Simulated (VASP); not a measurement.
# Run report: In₂Si₂O₇, dielectric calculation (part 1 of 2)

System: In₂Si₂O₇ (C2/m, 11 atoms in the cell).
Method: Kohn-Sham DFT of a periodic cell, PBEsol, VASP PAW PBE potentials, recommended, no spin polarisation (VASP 6.6.1).

The structure derives from an entry of the Crystallography Open Database. It belongs to a series of runs on one base structure; here: grid = ENCUT=250 k=3x3x3 EDIFF=1e-08 PREC=Accurate LREAL=False SIGMA=0.01.

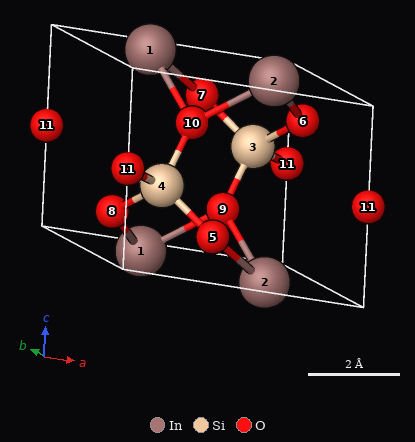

**Figure 1.** The input geometry (ball-and-stick view of the cell of the calculation, seen slightly off an axis; atoms are numbered from 1 in the order of the input). An atom can appear more than once, as a periodic image. Near neighbours in the periodic cell (some may lie outside the picture): In has 6 O at 2.11 to 2.25 Å; Si has 4 O at 1.61 to 1.64 Å; O has 2 In at 2.11 to 2.25 Å and 1 Si at 1.62 to 1.64 Å; O has 2 Si at 1.61 Å.

INCAR:
```
SYSTEM = In2Si2O7
PREC = Accurate
ENCUT = 250
EDIFF = 1E-8
ISMEAR = 0
SIGMA = 0.01
LREAL = .FALSE.
LASPH = .TRUE.
NELM = 100
ALGO = Normal
ISIF = 2
LWAVE = .FALSE.
LCHARG = .FALSE.
GGA = PS
LEPSILON = .TRUE.
```

KPOINTS:
```
regular mesh
0
G
  3 3 3
  0 0 0
```

POSCAR:
```
In2Si2O7
1.0
    3.3130000000     -4.3020000000      0.0000000000
    3.3130000000      4.3020000000      0.0000000000
   -1.0540412082      0.0000000000      4.5874661995
In Si O
2 2 7
Direct
    0.3077100000      0.6922900000      0.0000000000
    0.6922900000      0.3077100000      0.0000000000
    0.7797000000      0.7797000000      0.5899000000
    0.2203000000      0.2203000000      0.4101000000
    0.3912000000      0.0784000000      0.2183000000
    0.9216000000      0.6088000000      0.7817000000
    0.6088000000      0.9216000000      0.7817000000
    0.0784000000      0.3912000000      0.2183000000
    0.6098000000      0.6098000000      0.2823000000
    0.3902000000      0.3902000000      0.7177000000
    0.0000000000      0.0000000000      0.5000000000
```

Hardware: 1 thread of Intel Xeon (Sapphire Rapids), 128 GiB of memory available, shared host.

Run as:
```bash
cat potpaw_PBE.64/In_d/POTCAR potpaw_PBE.64/Si/POTCAR potpaw_PBE.64/O/POTCAR > POTCAR
mpirun -np 1 vasp_std > vasp.out
```

OSZICAR:
```
N       E                     dE             d eps       ncg     rms          rms(c)
DAV:   1     0.668989676558E+03    0.66899E+03   -0.24661E+04   913   0.119E+03
DAV:   2    -0.410956706764E+01   -0.67310E+03   -0.65185E+03  1063   0.388E+02
DAV:   3    -0.838661350051E+02   -0.79757E+02   -0.78886E+02  1002   0.156E+02
DAV:   4    -0.877684325021E+02   -0.39023E+01   -0.38776E+01  1168   0.359E+01
DAV:   5    -0.879066191941E+02   -0.13819E+00   -0.13801E+00  1203   0.615E+00    0.224E+01
DAV:   6    -0.821880416519E+02    0.57186E+01   -0.13888E+01  1440   0.434E+01    0.144E+01
DAV:   7    -0.817144852938E+02    0.47356E+00   -0.19221E+00  1320   0.918E+00    0.488E+00
DAV:   8    -0.816229602144E+02    0.91525E-01   -0.21299E-01  1080   0.264E+00    0.217E+00
DAV:   9    -0.816109459491E+02    0.12014E-01   -0.28633E-02  1320   0.165E+00    0.561E-01
DAV:  10    -0.816115924972E+02   -0.64655E-03   -0.45805E-03  1272   0.575E-01    0.433E-01
[... 162 further cycles ...]
RMM:  11    -0.873589751821E+00    0.38213E-05    0.18061E-06  1579   0.382E-03    0.232E-03
RMM:  12    -0.873584363020E+00    0.53888E-05    0.76337E-07  1682   0.175E-03    0.183E-03
RMM:  13    -0.873572332338E+00    0.12031E-04    0.19632E-06  1692   0.218E-03    0.138E-03
RMM:  14    -0.873563305311E+00    0.90270E-05    0.22231E-06  1671   0.136E-03    0.180E-03
RMM:  15    -0.873560077722E+00    0.32276E-05    0.23327E-06  1768   0.884E-04    0.110E-03
RMM:  16    -0.873560923671E+00   -0.84595E-06    0.30380E-06  1852   0.850E-04    0.904E-05
RMM:  17    -0.873562994244E+00   -0.20706E-05    0.13633E-06  1795   0.723E-04    0.148E-04
RMM:  18    -0.873564335916E+00   -0.13417E-05    0.26224E-06  1776   0.687E-04    0.525E-05
RMM:  19    -0.873564697182E+00   -0.36127E-06    0.22937E-06  1719   0.672E-04    0.109E-05
RMM:  20    -0.873564542217E+00    0.15497E-06    0.26557E-06  1712   0.661E-04    0.752E-06
```

Parts of OUTCAR:
```
SYSTEM = In2Si2O7
   PREC = Accurate
   ENCUT = 250
   EDIFF = 1E-8
   ISMEAR = 0
   LREAL = .FALSE.
   LASPH = .TRUE.
   NELM = 100
   ISIF = 2
   GGA = PS
   LEPSILON = .TRUE.

 Found     10 irreducible k-points:

 Following reciprocal coordinates:
            Coordinates               Weight
  0.000000  0.000000  0.000000      1.000000
  0.333333  0.000000  0.000000      4.000000
  0.333333  0.333333  0.000000      2.000000
 -0.333333  0.333333  0.000000      2.000000
  0.000000  0.000000  0.333333      2.000000
  0.333333  0.000000  0.333333      4.000000
   k-points           NKPTS =     10   k-points in BZ     NKDIM =     10   number of bands    NBANDS=     45
   number of dos      NEDOS =    301   number of ions     NIONS =     11
   total plane-waves  NPLWV =  18816
   dimension x,y,z NGX =    28 NGY =   28 NGZ =   24
   dimension x,y,z NGXF=    56 NGYF=   56 NGZF=   48
   ions per type =               2   2   7
   NGX,Y,Z   is equivalent  to a cutoff of   8.57,  8.57,  8.48 a.u.
   NGXF,Y,Z  is equivalent  to a cutoff of  17.15, 17.15, 16.95 a.u.
 SYSTEM =  In2Si2O7
   PREC   = accura    normal or accurate (medium, high low for compatibility)
   ISTART =      0    job   : 0-new  1-cont  2-samecut
   ICHARG =      2    charge: 1-file 2-atom 10-const
   ISPIN  =      1    spin polarized calculation?
   LNONCOLLINEAR =      F non collinear calculations
   LSORBIT =      F    spin-orbit coupling
   LASPH  =      T    aspherical Exc in radial PAW
   ENCUT  =  250.0 eV  18.37 Ry    4.29 a.u.   7.00  7.00  6.07*2*pi/ulx,y,z
   NELM   =    100;   NELMIN=  2; NELMDL= -5     # of ELM steps
   EDIFF  = 0.1E-07   stopping-criterion for ELM
   LREAL  =      F    real-space projection
   EDIFFG = 0.1E-06   stopping-criterion for IOM
   NSW    =      0    number of steps for IOM
   IBRION =     -1    ionic relax: 0-MD 1-quasi-New 2-CG
   NFREE  =      0    steps in history (QN), initial steepest desc. (CG)
   ISIF   =      2    stress and relaxation
   ISYM   =      2    0-nonsym 1-usesym 2-fastsym
   POTIM  = 0.5000    time-step for ionic-motion
   TEBEG  =    0.0;   TEEND  =   0.0 temperature during run
   PSTRESS=    0.0 pullay stress
   NELECT =      76.0000    total number of electrons
   NUPDOWN=      -1.0000    fix difference up-down
   EMIN   =  10.00;   EMAX   =-10.00  energy-range for DOS
   EFERMI =   0.00;   METHOD = LEGACY
   ISMEAR =     0;   SIGMA  =   0.01  broadening in eV -4-tet -1-fermi 0-gaus
   EFERMI_NEDOS =   21; number of points for ismear=-14 and -15
   IALGO  =     38    algorithm
   IMIX   =      4    mixing-type and parameters
     AMIX     =   0.40;   BMIX     =  1.00
     AMIX_MAG =   1.60;   BMIX_MAG =  1.00
  volume/ion in A,a.u.               =      11.89        80.22
  Fermi-wavevector in a.u.,A,eV,Ry     =   1.366201  2.581745 25.395328  1.866504
  Thomas-Fermi vector in A             =   2.492362
   LORBIT       =      0    0 simple, 1 ext, 2 COOP (PROOUT), +10 PAW based schemes
   GGA     = PS    functional components
   LHFCALC =     F    Hartree Fock is set to
   AEXX    =    0.0000 exact exchange contribution
   IVDW    =     0    specifies the selected vdW correction
   LEPSILON=     T    determine dielectric tensor
   LRPA    =     F    only Hartree local field effects (RPA)
 non-spin polarized calculation
 Gauss-broadening in eV      SIGMA  =   0.01
  energy-cutoff  :      250.00
  volume of cell :      130.77
 maximum number of plane-waves:      1181
   NGX = 13   NGY = 13   NGZ = 13

--------------------------------------- Ionic step        1  -------------------------------------------

 number of electron      75.9999993 magnetization

 E-fermi :   3.9519     XC(G=0): -10.7793     alpha+bet :-12.8465

 val. band max:        3.8632509089   @ k =   0.0000   0.0000   0.0000
 cond. band min:       6.7261212253   @ k =   0.0000   0.0000   0.0000
 fundamental gap:      2.8628703163
 Fermi energy:         3.9518707567

 k-point     1 :       0.0000    0.0000    0.0000
  band No.  band energies     occupation
      1     -15.5137      2.00000
      2     -14.1966      2.00000
      3     -14.0052      2.00000
      4     -13.6413      2.00000
      5     -13.5109      2.00000
      6     -13.4584      2.00000
      7     -13.3984      2.00000
      8      -8.2076      2.00000
      9      -8.0695      2.00000
     10      -8.0609      2.00000
     11      -8.0562      2.00000
     12      -8.0154      2.00000
     13      -7.9917      2.00000
     14      -7.9389      2.00000
     15      -7.9041      2.00000
     16      -7.8976      2.00000
     17      -7.7359      2.00000
     18      -3.5662      2.00000
     19      -3.0972      2.00000
     20      -1.6892      2.00000
     21      -0.6753      2.00000
     22      -0.6457      2.00000
     23      -0.2088      2.00000
     24       0.2466      2.00000
     25       0.3175      2.00000
     26       0.9633      2.00000
     27       1.1133      2.00000
     28       1.1247      2.00000
     29       1.9009      2.00000
     30       1.9749      2.00000
     31       2.2980      2.00000
     32       2.5561      2.00000
     33       2.5707      2.00000
     34       2.8202      2.00000
     35       3.0099      2.00000
     36       3.3828      2.00000
     37       3.4474      2.00000
     38       3.8633      2.00000
     39       6.7261      0.00000
     40      10.4286      0.00000
     41      11.7459      0.00000
     42      12.3696      0.00000
     43      12.4227      0.00000
     44      14.3443      0.00000
     45      14.3759      0.00000

 k-point     2 :       0.3333    0.0000    0.0000
  band No.  band energies     occupation
      1     -15.3013      2.00000
      2     -14.6545      2.00000
      3     -13.7752      2.00000
      4     -13.6222      2.00000
      5     -13.5549      2.00000
      6     -13.4347      2.00000
      7     -13.4217      2.00000
      8      -8.2104      2.00000
      9      -8.1493      2.00000
     10      -8.0971      2.00000
     11      -8.0661      2.00000
     12      -8.0536      2.00000
     13      -7.9369      2.00000
     14      -7.9012      2.00000
     15      -7.8672      2.00000
     16      -7.7919      2.00000
     17      -7.7122      2.00000
     18      -4.0186      2.00000
     19      -2.4833      2.00000
     20      -1.5715      2.00000
     21      -0.7756      2.00000
     22      -0.6411      2.00000
     23      -0.3577      2.00000
     24       0.2237      2.00000
     25       0.2846      2.00000
     26       0.7773      2.00000
     27       1.1154      2.00000
     28       1.3447      2.00000
     29       1.6859      2.00000
     30       1.8485      2.00000
     31       2.0996      2.00000
     32       2.5181      2.00000
     33       2.5786      2.00000
     34       3.0420      2.00000
     35       3.1749      2.00000
     36       3.2753      2.00000
     37       3.4692      2.00000
     38       3.7742      2.00000
     39       8.0959      0.00000
     40       9.9376      0.00000
     41      11.7053      0.00000
     42      12.3215      0.00000
     43      12.8499      0.00000
     44      13.1575      0.00000
     45      14.0534      0.00000

 k-point     3 :       0.3333    0.3333    0.0000
  band No.  band energies     occupation
      1     -15.1594      2.00000
      2     -14.7415      2.00000
      3     -13.7871      2.00000
      4     -13.7151      2.00000
      5     -13.5617      2.00000
      6     -13.5342      2.00000
      7     -13.3269      2.00000
      8      -8.2121      2.00000
      9      -8.1594      2.00000
     10      -8.1221      2.00000
     11      -8.0720      2.00000
     12      -8.0504      2.00000
     13      -7.9183      2.00000
     14      -7.8813      2.00000
     15      -7.8705      2.00000
     16      -7.7657      2.00000
     17      -7.6408      2.00000
     18      -4.1349      2.00000
     19      -1.7194      2.00000
     20      -1.5073      2.00000
     21      -1.4039      2.00000
     22      -0.7663      2.00000
     23      -0.0302      2.00000
     24      -0.0064      2.00000
     25       0.0620      2.00000
     26       0.3774      2.00000
     27       1.1378      2.00000
     28       1.3419      2.00000
     29       1.4270      2.00000
     30       1.9294      2.00000
     31       2.3763      2.00000
     32       2.6536      2.00000
     33       2.7420      2.00000
     34       3.1188      2.00000
     35       3.1803      2.00000
     36       3.3087      2.00000
     37       3.4891      2.00000
     38       3.6328      2.00000
     39       9.1966      0.00000
     40       9.6328      0.00000
     41      11.4156      0.00000
     42      12.1785      0.00000
     43      12.5966      0.00000
     44      13.0106      0.00000
     45      14.1735      0.00000

 k-point     4 :      -0.3333    0.3333    0.0000
  band No.  band energies     occupation
      1     -15.3388      2.00000
      2     -14.3147      2.00000
      3     -13.9901      2.00000
      4     -13.7142      2.00000
      5     -13.6450      2.00000
      6     -13.5298      2.00000
      7     -13.3425      2.00000
      8      -8.1980      2.00000
      9      -8.1876      2.00000
     10      -8.1223      2.00000
     11      -8.0673      2.00000
     12      -8.0573      2.00000
     13      -7.9343      2.00000
     14      -7.8970      2.00000
     15      -7.8468      2.00000
     16      -7.7086      2.00000
     17      -7.6775      2.00000
     18      -3.8488      2.00000
     19      -2.4367      2.00000
     20      -1.7334      2.00000
     21      -1.0646      2.00000
     22      -0.5094      2.00000
     23      -0.4778      2.00000
     24       0.1145      2.00000
     25       0.2695      2.00000
     26       0.3670      2.00000
     27       1.2079      2.00000
     28       1.4198      2.00000
     29       1.7879      2.00000
     30       2.0660      2.00000
     31       2.1886      2.00000
     32       2.4430      2.00000
     33       2.5467      2.00000
     34       2.9324      2.00000
     35       3.0483      2.00000
     36       3.3253      2.00000
     37       3.4074      2.00000
     38       3.7659      2.00000
     39       8.5128      0.00000
     40      10.1609      0.00000
     41      11.9327      0.00000
     42      12.1488      0.00000
     43      12.5465      0.00000
     44      12.8936      0.00000
     45      13.8317      0.00000
```

Cost: the VASP run behind this (11 atoms in its input) needed 3.7 min (wall time) on one MPI rank of Intel Xeon Platinum 8488C (Sapphire Rapids). The machine was shared with other jobs, which can slow a run.
